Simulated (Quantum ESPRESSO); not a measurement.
# A hop: V_O in In₂O₃

An O vacancy in In₂O₃ (R3̄c), in a supercell of 80 atoms. A path for an O atom between two relaxed sites was found by the nudged elastic band method with three images, the highest of which climbs to the saddle (PBEsol, Quantum ESPRESSO). Points are images; the line only guides the eye.

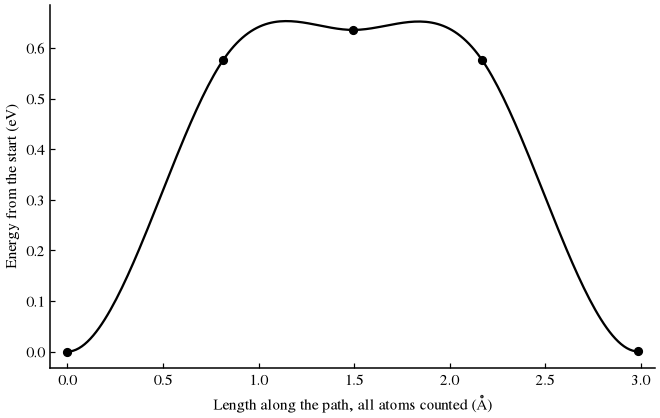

The barrier is 0.64 eV, the same both ways to within 0.01 eV. With an assumed attempt frequency of 10¹³ per second, that means about 98000 hops per second at 400 K.

Values given without a source come from calculations.

Run time: 70 min on 4 MPI ranks of Arm Neoverse V1, shared host (Quantum ESPRESSO's neb.x, nudged elastic band, PBEsol, In32O47, 79 atoms, cutoff 489.8 eV).

[This study's Quantum ESPRESSO runs used version 7.5.]
